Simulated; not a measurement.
## Single-point calculation of WP₂

System: WP₂ (Cmc2₁, 6 atoms in the cell).
Method: DFT, PBE, plane waves, norm-conserving potentials, no spin polarisation.

The structure derives from an entry of the Crystallography Open Database. Figures and captions count atoms from 1; the log counts them from 0 in places.

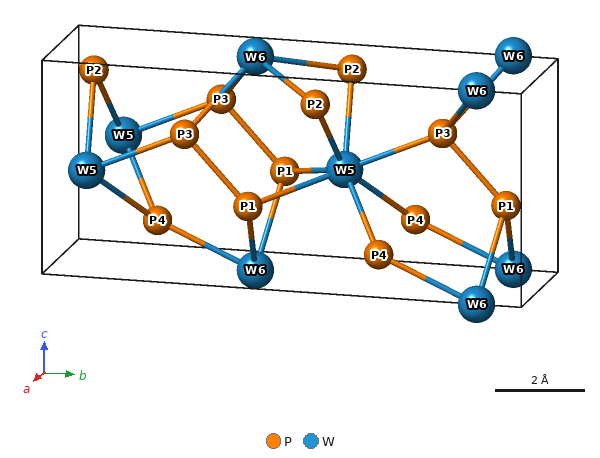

The structure as given in the input (ball-and-stick view of the cell 2 times as large as that of the calculation, set on its symmetry axes, seen slightly off an axis; atoms are numbered from 1 in the order of the input). An atom can appear more than once, as a periodic image. Near neighbours in the periodic cell (some may lie outside the picture): P has 1 P at 2.16 Å and 4 W at 2.48 to 2.49 Å; P has 1 P at 2.16 Å and 3 W at 2.49 Å; W has 7 P at 2.48 to 2.49 Å.

Input
```yaml
crystal:
  lattice:
    - [1.58382770497, -5.579817639103, 0.0]
    - [1.58382770497, 5.579817639103, 0.0]
    - [0.0, 0.0, 4.968990125619]
  atoms:
    - { symbol: P, position: [0.5701967708913, 0.4298032291087, 0.383109588284] }
    - { symbol: P, position: [0.4298032291087, 0.5701967708913, 0.883109588284] }
    - { symbol: P, position: [0.7025802560887, 0.2974197439113, 0.7002963021673] }
    - { symbol: P, position: [0.2974197439113, 0.7025802560887, 0.2002963021673] }
    - { symbol: W, position: [0.9068795447452, 0.09312045525481, 0.4995941095486] }
    - { symbol: W, position: [0.09312045525481, 0.9068795447452, -0.0004058904513532] }
basis:
  ecutwfc: 420
  ecutrho_ratio: 4
kpoints:
  mp_grid: { grid: [8, 8, 6] }
hamiltonian:
  xc: pbe
  pseudopotentials: { kind: nc }
scf:
  occupations: { method: gaussian, width: 0.05 }
  mixing: { algorithm: broyden, beta: 0.05, ndim: 2 }
  algorithm: direct_min
output:
  forces: true
  stress: true
```

Launched with:
```bash
dft run input.yaml --threads 4 --pin off --max-ram 8192MiB --backend cpu --events-out ev --progress --plain --runs-dir out
```

The program's output
```
Warning: basis.ecutwfc = 420 eV is below the records' recommended 1006.821291 eV, and the density's cutoff is lower with it unless basis.ecutrho_ratio is high enough to keep the records' density cutoff: compare with a run at a higher cutoff
Warning: basis.ecutrho_ratio = 4 (ecutrho = 1680 eV) is below the records' recommended 4027.285164 eV
Engine: dft, aarch64-unknown-linux-gnu
Pseudopotentials: kind: nc
Pseudopotential: P, nc, valence charge 5, recommended cutoff 598.650497 eV (normal), P.nc.paw
Pseudopotential: W, nc, valence charge 14, recommended cutoff 1006.821291 eV (normal), W.nc.paw (PseudoDojo's, or run here from an input of PseudoDojo's: the run reads no file of this project's for it)
Functional definition: PBE
  parameter kappa = 0.804
  parameter beta = 0.06672455060314922
  exchange = pbe_x(kappa = kappa, mu = beta*pi^2/3)
  correlation = pbe_c(beta = beta)
Crystal: 6 atoms, lattice volume = 87.827 Å³
Basis set: ecut = 420 eV, 1743 PW (Γ), exchange–correlation on 80×80×72 points (8 copies of the dense FFT grid, shifted against one another)
Bands: 30, of which v1, the nominal top of the filled ones, is band 24 counted from 1 (23 counted from 0)
Symmetry: 4 space group operations
Space group: Cmc21 (ITA 36), of the structure as read, at distance tolerance 4.4e-5 Å
k-points: 84 of 384 (time reversal used)
Non-local potential: P, projectors of the file, l = 0: 2, l = 1: 2, l = 2: 2
Non-local potential: W, projectors of the file, l = 0: 2, l = 1: 2, l = 2: 2, l = 3: 2
Initial density: superposition of atomic densities (chi_scale 0.1, normalization cell, long waves kept (reshape's long-wave potential 0.00 eV rms))
Initial wavefunctions: pseudopotential atomic-orbital guess
Functional: x = pbe(κ = 0.804, μ = 0.2195149727645171), c = pbe(β = 0.06672455060314922)
iter 1 solved again at ethr=4.40e-3 eV; its pass at ethr=1.00e-1 eV (dr2=2.11e0 eV) is discarded
SCF iter   1: F=—  HF=-4879.996428 eV  |F-HF|=—  |Δ(HF+E_count)|=         —  Δρ=6.13e-2  dr2=2.12e0  ethr=4.40e-3  ⟨swp⟩=3.3  Hψ=13580  notcnv=0
preconditioner: auto → Kerker (q_TF=auto, 2.467 Å⁻¹)  [metal: Δε(μ)=0.023 eV  Ē_g=8.180 eV  σ=0.050 eV  W_gap=0.26  n_scr=22 (ndim 2)  ℏωp=22.4 eV  f_vac=0.000  D(μ)=1.60/eV (n_scr^D=8)]
SCF iter   2: F=—  HF=-4879.754105 eV  |F-HF|=—  |Δ(HF+E_count)|=   2.42e-1  Δρ=2.46e-2  dr2=9.09e-1  ethr=4.40e-3  ⟨swp⟩=4.7  Hψ=7831  notcnv=0  defer=7
iter 3 solved again at ethr=8.02e-5 eV; its pass at ethr=1.89e-3 eV (dr2=3.85e-2 eV) is discarded
SCF iter   3: F=—  HF=-4879.505413 eV  |F-HF|=—  |Δ(HF+E_count)|=   2.49e-1  Δρ=3.72e-3  dr2=5.31e-2  ethr=8.02e-5  ⟨swp⟩=5.5  Hψ=12468  notcnv=0  defer=69
eigensolver tolerance schedule calibrated: the retry pair's looser diagonalisation under-reported the residual by θ = 0.28 (0.20/decade); ethr = c·dr2/N_el runs at the constant in force after the calibration composes with the one it found (an armed cap, an earlier calibration), c = 2.5e-2
SCF iter   4: F=—  HF=-4879.494824 eV  |F-HF|=—  |Δ(HF+E_count)|=   1.06e-2  Δρ=1.07e-3  dr2=2.30e-3  ethr=2.76e-5  ⟨swp⟩=4.0  Hψ=6631  notcnv=0  defer=19
SCF iter   5: F=—  HF=-4879.494175 eV  |F-HF|=—  |Δ(HF+E_count)|=   6.50e-4  Δρ=2.37e-4  dr2=1.58e-4  ethr=1.19e-6  ⟨swp⟩=3.1  Hψ=5920  notcnv=0  defer=1
SCF iter   6: F=—  HF=-4879.494139 eV  |F-HF|=—  |Δ(HF+E_count)|=   3.54e-5  Δρ=8.84e-5  dr2=1.69e-5  ethr=8.21e-8  ⟨swp⟩=4.0  Hψ=6289  notcnv=0  defer=1
SCF iter   7: F=—  HF=-4879.494135 eV  |F-HF|=—  |Δ(HF+E_count)|=   4.90e-6  Δρ=2.05e-5  dr2=1.46e-6  ethr=8.76e-9  ⟨swp⟩=3.1  Hψ=5827  notcnv=0  defer=1
SCF iter   8: F=—  HF=-4879.494134 eV  |F-HF|=—  |Δ(HF+E_count)|=   2.99e-7  Δρ=9.76e-6  dr2=2.14e-7  ethr=7.59e-10  ⟨swp⟩=4.0  Hψ=6249  notcnv=0  defer=1
SCF iter   9: F=-4879.494134 eV  HF=-4879.494134 eV  |F-HF|=1.04e-8  |Δ(HF+E_count)|=   5.75e-8  Δρ=2.28e-6  dr2=1.21e-8  ethr=1.11e-10  ⟨swp⟩=3.3  Hψ=5772  notcnv=0  defer=1
SCF 1 converged in 9 iterations: F = -4879.494134 eV  dr2 = 1.21e-8
  Residual-converged pass: ⟨swp⟩=3.1  Hψ=5709  notcnv=0  max |occ|·‖R‖ = 6.5e-6 eV (tolerance 6.7e-6 eV)  dr2=1.25e-8  max |Δocc| = 1.6e-9
SCF converged after 9 iterations
Stability not checked: this state was not tested for a lower state beside it, because a direct minimisation reached the state, and no test of it is asked (direct_minimisation; see scf.lower_state_search)
Free energy (F): -4879.494134 eV
Harris-Foulkes:  -4879.494134 eV  (|F-HF|=1.04e-8)
Internal energy: -4879.492414 eV  (E = F + TS)
E sigma→0 (E₀):  -4879.493274 eV
Entropy (-TS):   -0.001720 eV (-0.287 meV/atom)
Fermi energy:    15.421099 eV
--- Per-component energies (eV) ---
  E_band       = -197.391995
  E_kinetic    = 1389.462617
  E_local      = -3135.481905  (includes V_loc(G=0)·N_el)
  E_nonlocal   = 829.399684
  E_hartree    = 796.236645
  E_xc         = -1132.098927
  E_vxc        = -873.242891  (∫ρ·V_xc dr)
  E_ewald      = -3627.010528
  E_smearing   = -0.001720  (= −TS)
  E_closure    = 0.000000  (closes the sum)
  Σ components = -4879.494134   (vs F -4879.494134, Δ=0.00e0)
--- Forces (eV/Å), atoms counted from 1 ---
  atom   1  P      0.00000000    -0.00818554     0.00257403
  atom   2  P      0.00000000     0.00818554     0.00257403
  atom   3  P     -0.00000000    -0.01456163    -0.01053675
  atom   4  P     -0.00000000     0.01456163    -0.01053675
  atom   5  W      0.00000000    -0.00108294     0.00796852
  atom   6  W      0.00000000     0.00108294     0.00796852
  max |Σ_I F_I| component: 1.16e-5 eV/Å
--- Stress (GPa, compression-positive) ---
        4.021987       0.000000       0.000000
        0.000000       4.091261       0.000000
        0.000000       0.000000       4.092420
  P = ⅓ Tr σ = 4.0686 GPa (40.686 kbar)
--- Band table (eV; the first three rows and the last of 84) ---
  k-point 0: bands = ["-58.4603", "-58.4455", "-22.8946", "-22.8827", "-22.8757", "-22.8250", "-22.7642", "-22.7575", "0.1506", "2.9060", "5.0667", "5.7816", "8.0281", "8.9098", "10.0225", "10.6377", "11.3457", "12.7910", "12.8953", "12.8987", "13.2852", "13.9151", "14.2392", "14.5163", "15.7393", "16.7380", "16.7682", "17.4052", "18.2473", "19.5405"]
  k-point 1: bands = ["-58.4420", "-58.4058", "-22.8884", "-22.8730", "-22.8581", "-22.8251", "-22.7573", "-22.7526", "0.3192", "2.8065", "5.1033", "5.3032", "8.3142", "9.0763", "9.1250", "11.3883", "11.6928", "12.4243", "12.6392", "13.0081", "13.8315", "13.9623", "14.1973", "14.8427", "15.8859", "16.7776", "16.8590", "17.6912", "18.0934", "19.3037"]
  k-point 2: bands = ["-58.4522", "-58.4292", "-22.8899", "-22.8862", "-22.8581", "-22.8446", "-22.7568", "-22.7490", "0.8033", "2.3264", "4.9492", "5.1499", "7.8992", "8.1059", "10.4443", "11.8245", "12.1135", "12.2133", "12.2560", "13.0401", "14.1165", "14.2363", "14.6173", "15.2813", "16.1862", "16.6515", "17.1240", "17.7326", "18.3569", "19.2726"]
  k-point 83: bands = ["-58.4307", "-58.4307", "-22.8863", "-22.8863", "-22.8529", "-22.8529", "-22.7449", "-22.7449", "2.1061", "2.1061", "3.5826", "3.5826", "9.7274", "9.7274", "11.0008", "11.0008", "12.2914", "12.2914", "12.3820", "12.3820", "13.6914", "13.6914", "14.2720", "14.2720", "16.4888", "16.4888", "18.1807", "18.1807", "18.4677", "18.4677"]
```

Results in brief

```csv
quantity,value
outcome,converged
space group (tolerance 0.01 Å),Cmc2₁ (36)
electrons treated,48
free energy,−4879.4941 eV
Fermi energy,15.421 eV
pressure,4.07 GPa
largest force (length of the vector),0.018 eV/Å
hardware,"4 threads of Arm Neoverse V2, 24 GiB of memory available, shared host"
wall time,20 s (CPU time 79 s)
peak memory,0.66 GiB
```

Settings chosen away from the usual ones: scf.mixing.algorithm = "broyden", scf.mixing.beta = 0.05, scf.mixing.ndim = 2, scf.algorithm = "direct_min", hamiltonian.pseudopotentials = {"kind": "nc"}. Warnings of the run: the cutoff is below the recommended one. Spin–orbit coupling is left out, which matters for W.
